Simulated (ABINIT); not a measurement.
# Sr3BiN (Pm-3m): G0W0 with ABINIT, start to end, part 3 of 3

Wanted: ground state, empty states, screening and self-energy for Sr3BiN (Pm-3m).

ABINIT 10.8.3; LDA and many-body steps on it, plane waves. Known limits of the many-body steps: not at the basis limit; model gap, bands may invert with spin-orbit coupling; screening runs away on this mesh; no spin-orbit coupling; coarse k mesh.

So far. Step 4 (Empty states on the mesh, 2×2×2 mesh, 177 bands): On this mesh the gap is 0.259 eV. Step 5 (Screening, 2×2×2 mesh, 161 bands, screening to 130.6 eV): Local fields lower ε∞ by 13 %. The value itself is an artefact of the mesh, where one narrow direct gap carries too much weight.

## (6) Self-energy, 2×2×2 mesh, 161 bands, screening to 130.6 eV

The self-energy is evaluated for the states that the input lists, and the levels follow from it, in one-shot runs by the linearised quasiparticle equation.

This step: G0W0 on LDA, plane waves, norm-conserving pseudopotentials.

run.abi reads:

```
acell 3*1.0 Angstrom
rprim 
  5.234939930000 0.000000000000 0.000000000000
  0.000000000000 5.234939930000 0.000000000000
  0.000000000000 0.000000000000 5.234939930000
ntypat 3
znucl 38 83 7
natom 5
typat 1 1 1 2 3
xred 
  0.500000000000 0.500000000000 0.000000000000
  0.000000000000 0.500000000000 0.500000000000
  0.500000000000 0.000000000000 0.500000000000
  0.000000000000 0.000000000000 0.000000000000
  0.500000000000 0.500000000000 0.500000000000
pp_dirpath "pseudos"
pseudos "Sr.upf, Bi.upf, N.upf"
ecut 36
ngkpt 2 2 2
nshiftk 1
shiftk 0 0 0
kptopt 1
chksymbreak 0
istwfk *1
occopt 1
irdwfk 1
optdriver 4
nband 161
gwcalctyp 0
ecutsigx 36
symsigma 1
nkptgw 1
kptgw 
  0.0000000000 0.0000000000 0.0000000000
bdgw 
  27 31
ecuteps 4.8
irdscr 1
ppmodel 1
indata_prefix "in"
outdata_prefix "out"
tmpdata_prefix "tmp"
```

The run is started by

```
OMP_NUM_THREADS=1 mpirun -n 4 abinit run.abi > log
```

Numbers of over 12 decimals in the logs are rounded to 6 here.

The log of the run:

```text
.Version 10.8.3 of ABINIT. v10.8.2 released Aug 2026.

 Symmetries : space group Pm -3 m (#221); Bravais cP (primitive cubic)
[... echo of the input left out ...]
== DATASET  1 ==================================================================
-   mpi_nproc: 4, omp_nthreads: 1 (-1 if OMP is not activated)

--- !DatasetInfo
iteration_state: {dtset: 1, }
dimensions: {natom: 5, nkpt: 4, mband: 161, nsppol: 1, nspinor: 1, nspden: 1, mpw: 10026, }
cutoff_energies: {ecut:  36.0, pawecutdg:  -1.0, }
electrons: {nelect:   5.80000000E+01, charge:   0.00000000E+00, occopt:   1.00000000E+00, tsmear:   1.00000000E-02, }

 SIGMA: Calculation of the GW corrections

 Based on a program developped by R.W. Godby, V. Olevano, G. Onida, and L. Reining.
 Incorporated in ABINIT by V. Olevano, G.-M. Rignanese, and M. Torrent.
.Using double precision arithmetic ; gwpc =  8

[... cell and pseudopotentials left out ...]
--------------------------------------------------------------------------------

 ==== K-mesh for the wavefunctions ====
 Number of points in the irreducible wedge :     4
[... list of points left out ...]
 Together with 48 symmetry operations and time-reversal symmetry
 yields     8 points in the full Brillouin Zone.

 ==== Q-mesh for screening function ====
 Number of points in the irreducible wedge :     4
[... list of points left out ...]
 Together with 48 symmetry operations and time-reversal symmetry
 yields     8 points in the full Brillouin Zone.

 vcoul_init : cutoff-mode = AUXILIARY_FUNCTION
 q-points for optical limit:   1
     1)      0.000010    0.000020    0.000030
 setmesh: FFT mesh size selected  =    54x   54x   54
          total number of points  =       157464

 Number of electrons calculated from density =   58.0000; Expected =   58.0000
 average of density, n =  0.059910
 r_s =    1.5854
 omega_plasma =   23.6104 [eV]

 === KS Band Gaps ===
  >>>> For spin  1
   Minimum direct gap =   0.2585 [eV], located at k-point      :   0.0000  0.0000  0.0000
   Fundamental gap    =   0.2585 [eV], Top of valence bands at :   0.0000  0.0000  0.0000
                                       Bottom of conduction at :   0.0000  0.0000  0.0000
 SIGMA fundamental parameters:
 PLASMON POLE MODEL  1
 number of plane-waves for SigmaX                 9939
 number of plane-waves for SigmaC and W            461
 number of plane-waves for wavefunctions          9939
 number of bands                                   161
 number of independent spin polarizations            1
 number of spinorial components                      1
 number of k-points in IBZ                           4
 number of q-points in IBZ                           4
 number of symmetry operations                      48
 number of k-points in BZ                            8
 number of q-points in BZ                            8
 number of frequencies for dSigma/dE                 9
 frequency step for dSigma/dE [eV]                0.25
 number of omega for Sigma on real axis              0
 max omega for Sigma on real axis  [eV]           0.00
 zcut for avoiding poles [eV]                     0.10

 EPSILON^-1 parameters (SCR file):
 dimension of the eps^-1 matrix on file            461
 dimension of the eps^-1 matrix used               461
 number of plane-waves for wavefunctions          9939
 number of bands                                   161
 number of q-points in IBZ                           4
 number of frequencies                               2
 number of real frequencies                          1
 number of imag frequencies                          1

 matrix elements of self-energy operator (all in [eV])

 Perturbative Calculation

--- !SelfEnergy_ee
iteration_state: {dtset: 1, }
kpoint     : [   0.000,    0.000,    0.000, ]
spin       : 1
KS_gap     :    0.259
QP_gap     :    0.429
Delta_QP_KS:    0.170
data: !SigmaeeData |
     Band     E0 <VxcDFT>   SigX SigC(E0)      Z dSigC/dE  Sig(E)    E-E0       E
       27   6.971 -14.528 -17.047   2.911   0.753  -0.327 -14.232   0.295   7.266
       28   6.971 -14.528 -17.047   2.911   0.753  -0.327 -14.232   0.295   7.266
       29   6.971 -14.528 -17.047   2.911   0.753  -0.327 -14.232   0.295   7.266
       30   7.229  -8.597  -4.130  -3.893   0.810  -0.234  -8.132   0.465   7.695
       31   7.229  -8.597  -4.130  -3.893   0.810  -0.234  -8.132   0.465   7.695

== END DATASET(S) ==============================================================
================================================================================

 -outvars: echo values of variables after computation  --------
           etotal      0.0000000000E+00
            nband         161
             nkpt           4
          spgroup         221
 [... the other variables as echoed above ...]

 Calculation completed.
```

The job ended after 13 s (4 MPI ranks of Arm Neoverse V1, shared host; peak memory 1.5 GiB).

Numbers from this step:

- G0W0 gap on the points computed: 0.4290 eV
- starting gap on the mesh: 0.2585 eV
- k of the valence top: 0, 0, 0
- k of the conduction bottom: 0, 0, 0
- Z at the valence top: 0.753
- Z at the conduction bottom: 0.81
- least direct G0W0 gap on the computed points: 0.4290 eV

The gap on the mesh goes from 0.26 eV to 0.43 eV, a correction of +0.17 eV.

Limits: finite bands, cutoff and mesh; model gap, bands may invert with spin-orbit coupling; no spin-orbit coupling; coarse k mesh. v1 is the top filled band, c1 the lowest empty one. The levels before and after the correction (eV, zero at the valence-band top of each column):

```
           conduction bottom  valence top
Kohn-Sham               0.26         0.00
     G0W0               0.43         0.00
```

```
             level  energy (eV)
Kohn-Sham  Γ v3-v1        0.000
Kohn-Sham  Γ c1-c2        0.259
     G0W0  Γ v3-v1        0.000
     G0W0  Γ c1-c2        0.429
```

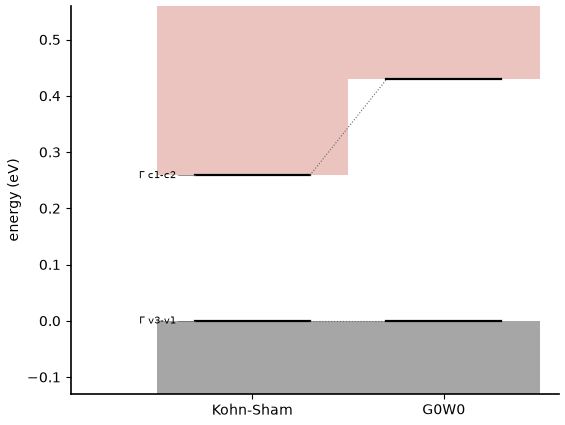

Levels before and after the correction. Shaded: valence and conduction bands.

## (7) Where the time went

Times are wall times on 4 MPI ranks of Arm Neoverse V1, shared host, good to a factor of about two.

```
                          step  time  share  memory (GiB)
                  ground state  61 s   20 %          0.42
bands along the symmetry lines  92 s   30 %          0.58
      empty states on the mesh  82 s   27 %           0.5
                     screening  55 s   18 %           1.8
                   self-energy  13 s    4 %           1.5
```

## (8) Results

* LDA gap: 0.26 eV, direct
* G0W0 gap on the mesh: 0.43 eV
* GW settings: 2×2×2 mesh, 161 bands, screening to 130.6 eV, Godby-Needs plasmon pole
* known limits: not at the basis limit; model gap, bands may invert with spin-orbit coupling; screening runs away on this mesh; no spin-orbit coupling; coarse k mesh

G0W0 moves the gap on the mesh from 0.26 eV to 0.43 eV (+0.17 eV), with Z of 0.75 and 0.81 at the edges. Local fields lower the RPA ε∞ on this mesh from 877.47 to 762.72; a Γ-centred mesh this coarse tends to raise both, most where the direct gap is narrow, while a short band sum lowers them. Only 1 of the mesh's irreducible points was corrected, so a valley elsewhere could overtake. Bands and cutoff are finite, so the gap is not at the basis limit. The miss can reach some tenths of an eV and take either sign; the mesh is an error of its own. In the G0W0 run levels were corrected at 1 k point alone, so a gap called «on the mesh» is the least over those, and an edge elsewhere would be missed. The 2×2×2 mesh is coarse for this cell, which bears on the long-range parts of exchange and screening. Where an edge is built on 6p states of lead, bismuth or thallium, scalar-relativistic gaps usually stand too wide, by a few tenths to over one eV. With atoms this heavy and so narrow a gap, spin-orbit coupling can invert the bands. These scalar-relativistic gaps are then model values, not to be set against experiment, and a spin-orbit change taken from DFT can't simply be added. On this mesh the RPA ε∞ passes 90, more than nearly any semiconductor shows; a coarse mesh does this where one point with a narrow direct gap carries much weight. The screening is then too strong, and the G0W0 gap should not be taken as the material's.

[Paths, hosts, dates, memory and timing lines, banners, echoed tables and standing remarks are left out of the program output.]

[Logs are printed without paths, hosts, clocks, repeated set-up lines and the standing remarks that a program may print on its own settings, such as how far it seeks lower states.]

[Runs of the session that timed out or met a known fault of the program may be left out.]

[Hosts, paths, dates, database ids (printed as entryN), source tags and the programs' standing remarks are cut or masked in the printed files.]

[G0W0 gaps are taken among the corrected bands and points alone; a level outside them can change the order at an edge.]

[Where the unnamed code stands beside ABINIT at settings called matched, ABINIT's density can come from a denser mesh and the files from another edition; pairs whose starting gaps differed by over 0.03 eV were left out, so agreement reads better than it is.]
